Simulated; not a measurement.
# Energy of Ta along a strain of the cell

System: Ta (R-3m, 1 atom in the cell).
Method: DFT, PBE, all-electron PAW with datasets made for the crystal, scalar-relativistic, no spin polarisation.

The 6 runs differ only in the geometry, by a strain of the cell at fixed fractional positions. Against run 4, the strain is εxx = −0.01 η, εxy = η, εxz = η, εyy = −0.01 η, εyz = η and εzz = −0.01 η. The structure derives from an entry of the Crystallography Open Database.

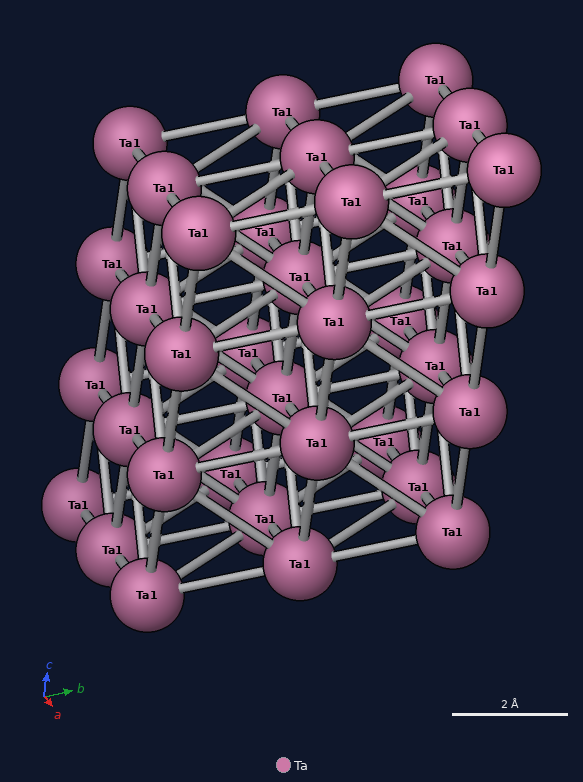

Figure 1. The structure of run 4 (ball-and-stick view of the reduced cell, repeated 2 × 2 × 3, seen slightly off an axis; atoms are numbered from 1 in the order of the input).

### Input of run 4
```yaml
crystal:
  lattice:
    - [0.0211, 2.12055, 2.12055]
    - [2.12055, 0.0211, 2.12055]
    - [2.12055, 2.12055, 0.0211]
  atoms:
    - { symbol: Ta, position: [0.0, 0.0, 0.0] }
kpoints:
  mp_grid: { grid: [15, 15, 15] }
scf:
  occupations: { method: fermi_dirac, width: 0.08 }
hamiltonian:
  xc: pbe
  pseudopotentials: { kind: all_electron, datasets: crystal }
output:
  forces: true
  stress: true
  eigenvalues: true
  efg: { contact_densities: true }
```

Command:
```bash
dft run input.yaml --threads 1 --pin off --max-ram 3072MiB --backend cpu --events-out ev --progress --plain --runs-dir out
```

Lattice vectors (Å) and fractional positions of run 4:
```
   0.021100    2.120550    2.120550
   2.120550    0.021100    2.120550
   2.120550    2.120550    0.021100
Ta  0.000000  0.000000  0.000000
```

Run 3 differs from it as follows:
```diff
-    - [0.0211, 2.12055, 2.12055]
-    - [2.12055, 0.0211, 2.12055]
-    - [2.12055, 2.12055, 0.0211]
+    - [-0.0211, 2.09945, 2.09945]
+    - [2.09945, -0.0211, 2.09945]
+    - [2.09945, 2.09945, -0.0211]
```

### Results, with one run withheld

| run | strain parameter η (%) | free energy per atom, from the lowest run given (meV) | pressure (GPa) |
| --- | --- | --- | --- |
| 1 | −1.9901 | 8.16 | 0.65 |
| 2 | −1.4926 | 3.09 | 0.61 |
| 3 | −0.9951 | ? | ? |
| 4 | 0.0000 | 0.00 | 0.57 |
| 5 | 0.4975 | 2.09 | 0.57 |
| 6 | 0.9951 | 5.06 | 0.57 |

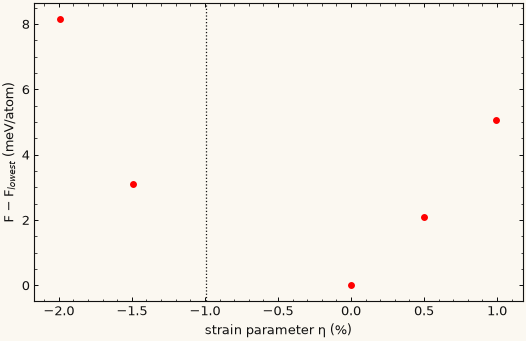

Figure 2. Free energy per atom of the runs given; the dotted line marks run 3.

Fit the runs given and predict run 3.

A cubic polynomial in the coordinate, fitted to the 5 runs given, misses them by at most 0.04 meV per atom. With x = η + 0.3980, it reads F = −0.65655 + 0.54177 x + 3.1502 x² − 0.42135 x³ (meV per atom). At run 3 it gives 0.23 meV per atom, and the run itself gives 0.13. The fit has its minimum at η = −0.4826 %.

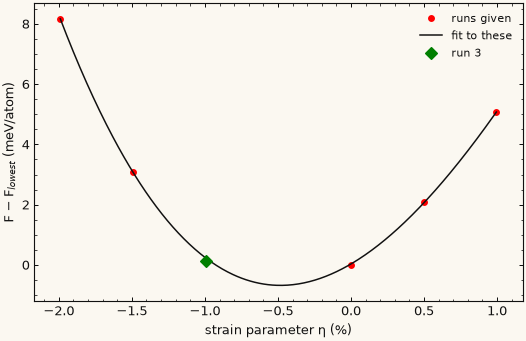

Figure 3. The fit and the withheld run.

### Output, shortened to warnings, some set-up lines, iterations and results (run 3)
```
Basis set: ecut = 240 eV, 169 PW (Γ), exchange–correlation on 32×32×32 points (8 copies of the dense FFT grid, shifted against one another)
Symmetry: 12 space group operations
k-points: 344 of 3375
Initial density: superposition of atomic densities (neutral atoms: chi_scale 0, normalization atom)
[...]
SCF iter   1: F=—  HF=-424569.440765 eV  |F-HF|=—  |Δ(HF+E_count)|=         —  Δρ=8.59e-2  dr2=1.67e0  ethr=1.28e-2  ⟨swp⟩=2.0  Hψ=19905  notcnv=0
SCF iter   2: F=—  HF=-424568.909057 eV  |F-HF|=—  |Δ(HF+E_count)|=   5.32e-1  Δρ=2.44e-2  dr2=1.01e-1  ethr=7.79e-4  ⟨swp⟩=2.0  Hψ=17893  notcnv=0  defer=1
SCF iter   3: F=—  HF=-424568.875185 eV  |F-HF|=—  |Δ(HF+E_count)|=   3.39e-2  Δρ=4.73e-3  dr2=2.25e-3  ethr=7.76e-4  ⟨swp⟩=2.7  Hψ=7891  notcnv=0
SCF iter   4: F=—  HF=-424568.874379 eV  |F-HF|=—  |Δ(HF+E_count)|=   8.06e-4  Δρ=1.13e-3  dr2=1.51e-4  ethr=1.73e-5  ⟨swp⟩=3.0  Hψ=7018  notcnv=0
SCF iter   5: F=—  HF=-424568.875012 eV  |F-HF|=—  |Δ(HF+E_count)|=   6.33e-4  Δρ=1.75e-4  dr2=1.32e-6  ethr=1.16e-6  ⟨swp⟩=3.0  Hψ=9447  notcnv=0
SCF iter   6: F=—  HF=-424568.875013 eV  |F-HF|=—  |Δ(HF+E_count)|=   1.20e-6  Δρ=6.03e-5  dr2=1.39e-7  ethr=1.01e-8  ⟨swp⟩=2.7  Hψ=6516  notcnv=0
SCF iter   7: F=-424568.875014 eV  HF=-424568.875014 eV  |F-HF|=1.75e-10  |Δ(HF+E_count)|=   2.83e-7  Δρ=4.37e-6  dr2=1.73e-9  ethr=1.07e-9  ⟨swp⟩=3.0  Hψ=7123  notcnv=0
SCF 1 converged in 7 iterations: F = -424568.875014 eV  dr2 = 1.73e-9
  Residual-converged pass: ⟨swp⟩=3.1  Hψ=7447  notcnv=0  max |occ|·‖R‖ = 3.7e-6 eV (tolerance 3.7e-6 eV)  dr2=1.73e-9  dr2_onsite=3.88e-9  max |Δocc| = 2.4e-9
SCF converged after 7 iterations
Free energy (F): -424568.875014 eV
Harris-Foulkes:  -424568.875014 eV  (|F-HF|=1.75e-10)
Internal energy: -424568.846864 eV  (E = F + TS)
E sigma→0 (E₀):  -424568.860939 eV
Entropy (-TS):   -0.028149 eV (-28.149 meV/atom)
Past the cutoff: the bands carry plane waves up to 1.75 times it, of which those up to 1.5 times it add -0.000418 eV an atom, each by itself; the spheres take 0.000259 eV an atom off the energy for waves past 1.75 times it
By the cutoff:   a pressure is off by up to 0.007 GPa (1.2 times the spheres' own share and the shells' term, over an atom's volume, and 0.004 GPa: a bound that held against runs at twice the plane waves)
Past the cutoffs: a stress includes 0.0018 GPa for waves and charges beyond them, in addition to the slope of what the spheres take
In the spheres:  the bands' charges fall short by 5.8e-7 e at most (sound up to 1e-3), those of shells solved beside the bands by 7.3e-8 e (sound up to 5e-4)
Fermi energy:    24.042184 eV
--- Per-component energies (eV) ---
  E_band       = -38.292936
  E_kinetic    = 178.906357
  E_local      = -3939.673620  (includes V_loc(G=0)·N_el)
  E_nonlocal   = 88.872109
  E_hartree    = 2066.356059
  E_xc         = -86.026636
  E_vxc        = -104.885301  (∫ρ·V_xc dr)
  E_paw        = -432972.282530  (= ΣΔE_a)
  E_vpaw       = -16191.667665  (= ΣTr[D̂ρ^β])
  E_ewald      = -5702.440540
  E_smearing   = -0.028149  (= −TS)
  E_closure    = 15797.441936  (closes the sum)
  Σ components = -424568.875014   (vs F -424568.875014, Δ=0.00e0)
  The terms above E_closure are by the made datasets' own strengths, without shells solved beside the bands.
--- Forces (eV/Å), atoms counted from 1 ---
  atom   1  Ta    -0.00000000    -0.00000000     0.00000000
  max |Σ_I F_I| component: 1.64e-32 eV/Å
--- Stress (GPa, compression-positive) ---
        0.580320       0.541577       0.541577
        0.541577       0.580320       0.541577
        0.541577       0.541577       0.580320
  P = ⅓ Tr σ = 0.5803 GPa (5.803 kbar)
  It holds what live shells' own plane waves past their cutoff add
--- PAW observables at the nuclei: V_zz in 10²¹ V/m², potentials from the cell's mean, atoms counted from 1 ---
  atom   1  Ta V_zz =    -0.120650   η = 0.0000   by run symmetry: allowed
            electrostatic potential = -14500.297929 V   contact ρ = 8150708.642362 e/Å³
```

The program warns: the field gradients leave out spin–orbit coupling. Spin–orbit coupling is left out, which matters for Ta.

Time and hardware: 6 timed runs behind this took 31 to 34 s of wall time each (median 33 s), on one thread of Arm Neoverse V1. The hosts were shared, and the program was a development build.
